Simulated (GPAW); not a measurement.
The K K edge of atom 2 in KCaF3 (Pm-3m), with 12 F at 3.17 Å (cuboctahedral, site symmetry m-3m), was computed in 2 ways: full core hole (charged cell) and no core hole. Program and functional: GPAW, LDA, Gaussian full width 0.9 eV up to 4 eV, rising linearly to 3.5 eV at 25 eV; cells of 5 and 10 atoms (the run without a hole in the smaller).

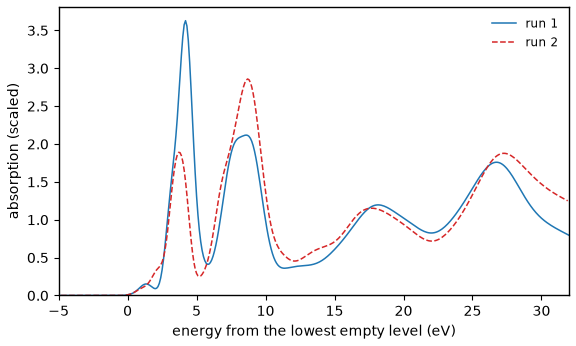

Each run is counted from its own lowest empty level or Fermi level and scaled to a mean of 1 over its first 20 eV.

Question: Which run is which?

Run 1: full core hole (charged cell) (area from −2 to 6 eV 6.3, main maxima 4.2 eV (3.63), 8.6 eV (2.12), 18.2 eV (1.20) and 26.7 eV (1.76)). Run 2: no core hole (area from −2 to 6 eV 3.7, main maxima 3.7 eV (1.89), 8.7 eV (2.86), 17.7 eV (1.15) and 27.3 eV (1.88)). With each curve scaled to its own mean, the area from −2 to 6 eV with the hole is 6.3 against 3.7, and the centre of weight from −1 to 20 eV moves by -0.6 eV: the hole pulls the absorber's empty states down.

Wall times of the underlying runs (GPAW, LDA, KCaF3, cutoff 500 eV), all on 4 MPI ranks of AMD EPYC 9R14 (Zen 4), shared host:

| run | atoms | k-mesh | spectrum's k-mesh | empty bands | core hole | wall time |
| --- | --- | --- | --- | --- | --- | --- |
| SCF | 5 | 6×6×6 | – | – | – | 6.5 s |
| core-level spectrum | 5 | 6×6×6 | 5×5×5 | 57 | – | 9.5 s |
| core-level spectrum | 10 | 4×4×4 | 5×5×5 | 110 | FCH | 30 s |

[Hosts, paths, dates, database ids (printed as entryN), source tags and the programs' standing remarks are cut or masked in the printed files.]

[Lists of maxima count a maximum above −3 eV only where it reaches 4 % of the highest in the window and stands out from its surroundings by 2 % of it (1.5 % where it reaches 55 %); shoulders and weaker maxima are passed over, and of the rest the first, up to two pre-edge ones and the few strongest are named.]
